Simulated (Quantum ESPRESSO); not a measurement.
# MnH2O2 (Pyrochroite): magnetism against volume, part 2 of 2

Wanted: the trend of the moments of MnH2O2 (Pyrochroite) with volume.

Quantum ESPRESSO 7.5; PBE with U = 4 eV on Mn d (ortho-atomic projectors); plane waves with GBRV 1.5 PBE potentials, no spin-orbit coupling.

So far, absolute magnetization (μB): step 3 (volume 0.92, antiferro q=(0,1/2,1/2) +-) 9.63.

**5. Volume 1.08, ferro +**

Input file pw.in:

```
&CONTROL
  calculation = 'scf'
  prefix = 'pwscf'
  outdir = './tmp'
  pseudo_dir = './pseudo'
  disk_io = 'nowf'
  tprnfor = .true.
  tstress = .true.
/
&SYSTEM
  ibrav = 0
  celldm(1) = 8
  nat = 5
  ntyp = 3
  ecutwfc = 40
  ecutrho = 280
  nbnd = 25
  occupations = 'smearing'
  smearing = 'fd'
  degauss = 0.00367493
  nspin = 2
  starting_magnetization(1) = 0.3
  starting_magnetization(2) = 0
  starting_magnetization(3) = 0
/
&ELECTRONS
  conv_thr = 1d-08
  electron_maxstep = 150
  mixing_beta = 0.3
/
ATOMIC_SPECIES
Mn     54.9380 mn_pbe_v1.5.uspp.F.UPF
H       1.0080 h_pbe_v1.4.uspp.F.UPF
O      15.9990 o_pbe_v1.2.uspp.F.UPF
CELL_PARAMETERS alat
   0.7876503908610    0.0000000000000    0.0000000000000
  -0.3938251954305    0.6821252477862    0.0000000000000
   0.0000000000000    0.0000000000000    1.0857457695567
ATOMIC_POSITIONS crystal
Mn      0.0000000000    0.0000000000    0.0000000000
H       0.3333333333    0.6666666667    0.4460000000
H       0.6666666667    0.3333333333    0.5540000000
O       0.3333333333    0.6666666667    0.2260000000
O       0.6666666667    0.3333333333    0.7740000000
K_POINTS automatic
8 8 8 0 0 0
HUBBARD {ortho-atomic}
U Mn-3d 4.0000
```

Command:

```
$ OMP_NUM_THREADS=1 mpirun -n 2 pw.x -nk 2 -in pw.in > pw.out
```

Output:

```text
     [... lines left out ...]
Program PWSCF v.7.5 starts
     [... lines left out ...]
     number of atoms/cell      =            5
     [... lines left out ...]
     number of electrons       =        29.00
     number of Kohn-Sham states=           25
     kinetic-energy cutoff     =      40.0000  Ry
     charge density cutoff     =     280.0000  Ry
     scf convergence threshold =      1.0E-08
     [... lines left out ...]
     12 Sym. Ops., with inversion, found
     [... lines left out ...]
     number of k points=    65  Fermi-Dirac smearing, width (Ry)=  0.0037
     [... lines left out ...]
     iteration # 10     ecut=    40.00 Ry     beta= 0.30
     [... lines left out ...]
     Magnetic moment per site  (integrated on atomic sphere of radius R)
     atom   1 (R=0.213)  charge= 12.4987  magn=  4.2735
     atom   2 (R=0.099)  charge=  0.4037  magn=  0.0039
     atom   3 (R=0.099)  charge=  0.4037  magn=  0.0039
     atom   4 (R=0.099)  charge=  2.1141  magn=  0.0326
     atom   5 (R=0.099)  charge=  2.1141  magn=  0.0326
     [... lines left out ...]
     Tr[ns(  1)] (up, down, total) =   4.97791  0.22314  5.20105
     [... lines left out ...]
     the Fermi energy is     7.4441 ev
!    total energy              =    -278.20886280 Ry
     estimated scf accuracy    <          4.6E-09 Ry
     smearing contrib. (-TS)   =      -0.00000000 Ry
     [... lines left out ...]
     total magnetization       =     5.00 Bohr mag/cell
     absolute magnetization    =     5.00 Bohr mag/cell
     convergence has been achieved in  10 iterations
     [... lines left out ...]
     Total force =     0.118820     Total SCF correction =     0.000089
     [... lines left out ...]
          total   stress  (Ry/bohr**3)                   (kbar)     P=       31.49
     [... lines left out ...]
```

Wall time 27 s (2 MPI ranks of Intel Xeon 6975P-C (Granite Rapids), shared host); peak memory 0.31 GiB; 54 s of CPU time.

Numbers from this step:

* smearing term TS: 8.24e-9 eV
* pressure: 3.149 GPa
* magnetization: 5 μB
* absolute magnetization: 5 μB
* final state: ferromagnetic
* largest moment: 4.274 μB

**6. The series**

The runs not shown differ from these in the moved quantity alone.

States, by row:

| volume | ferro + | antiferro q=(0,1/2,1/2) +- | no spin polarisation |
| --- | --- | --- | --- |
| 0.92 | ferromagnetic | antiferromagnetic | non-magnetic |
| 0.96 | ferromagnetic | antiferromagnetic | non-magnetic |
| 1 | ferromagnetic | antiferromagnetic | non-magnetic |
| 1.04 | ferromagnetic | antiferromagnetic | non-magnetic |
| 1.08 | ferromagnetic | antiferromagnetic | non-magnetic |

Largest site moment against volume:

| volume (factor) | ferro + (μB) | antiferro q=(0,1/2,1/2) +- (μB) |
| --- | --- | --- |
| 0.9200 | 4.13 | 4.12 |
| 0.9600 | 4.17 | 4.16 |
| 1.0000 | 4.21 | 4.20 |
| 1.0400 | 4.24 | 4.23 |
| 1.0800 | 4.27 | 4.27 |

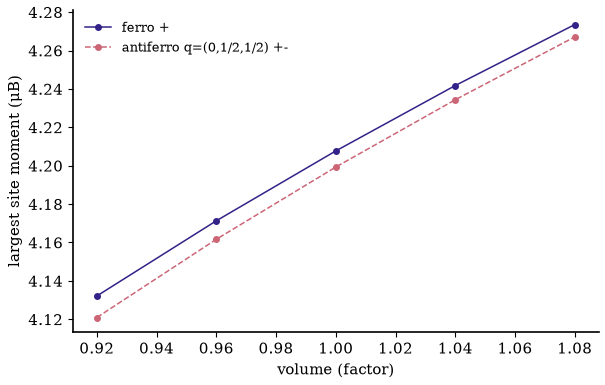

Largest site moment against volume.

The energy less that of the parallel start by volume; values in meV a seeded atom:

| volume (factor) | antiferro q=(0,1/2,1/2) +- | no spin polarisation |
| --- | --- | --- |
| 0.9200 | -17.5 | 3526 |
| 0.9600 | -13.7 | 3799 |
| 1.0000 | -10.7 | 4043 |
| 1.0400 | -8.31 | 4260 |
| 1.0800 | -6.93 | 4457 |

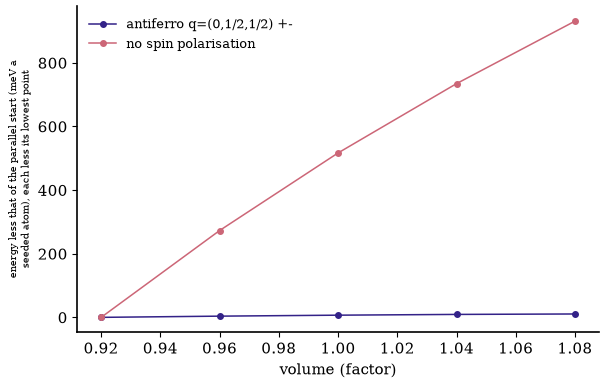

Energy less that of the parallel start, plotted against volume. Each curve is drawn from its own lowest point.

The energy over the lowest by volume; values in meV an atom:

| volume (factor) | ferro + | antiferro q=(0,1/2,1/2) +- | no spin polarisation |
| --- | --- | --- | --- |
| 0.9200 | 134 | 130 | 839 |
| 0.9600 | 76.7 | 74.0 | 836 |
| 1.0000 | 37.7 | 35.6 | 846 |
| 1.0400 | 13.3 | 11.7 | 865 |
| 1.0800 | 1.39 | 0 | 893 |

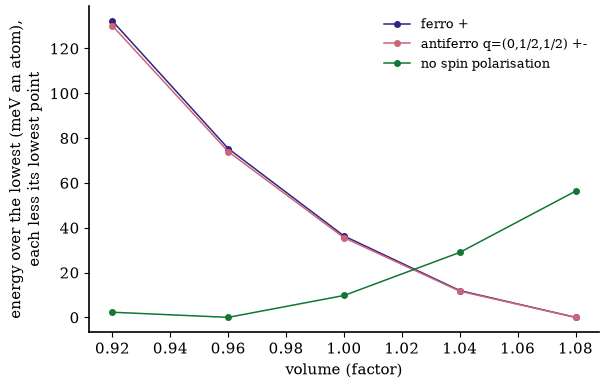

Energy over the lowest against volume. Each curve is drawn from its own lowest point.

**7. What came out**

```
moment, parallel start       : 4.13 to 4.27 μB
states met from these starts : antiferromagnetic and ferromagnetic
```

In words: The moment of the parallel start goes from 4.13 μB at 0.92 to 4.27 μB at 1.08. The net moment of the cell goes from 5 to 5 μB. The radius of the spheres follows the nearest distance, so part of the change of the site moments is the spheres'. The largest moment of the start antiferro q=(0,1/2,1/2) +- lies between 4.12 and 4.27 μB. The start antiferro q=(0,1/2,1/2) +- lies under the parallel one at every finished point, by 6.93 to 17.5 meV a seeded atom.

[Logs and program files are shortened in this print: banners, set-up blocks, solver, clock and traceback lines can be left out without a mark of their own.]

[Logs are printed without paths, hosts, clocks, repeated set-up lines and the standing remarks that a program may print on its own settings, such as how far it seeks lower states.]

[Hosts, paths, dates, database ids (printed as entryN), source tags and the programs' standing remarks are cut or masked in the printed files.]

[Where a cell is said to come from a database of computed structures, the database is the Materials Project.]
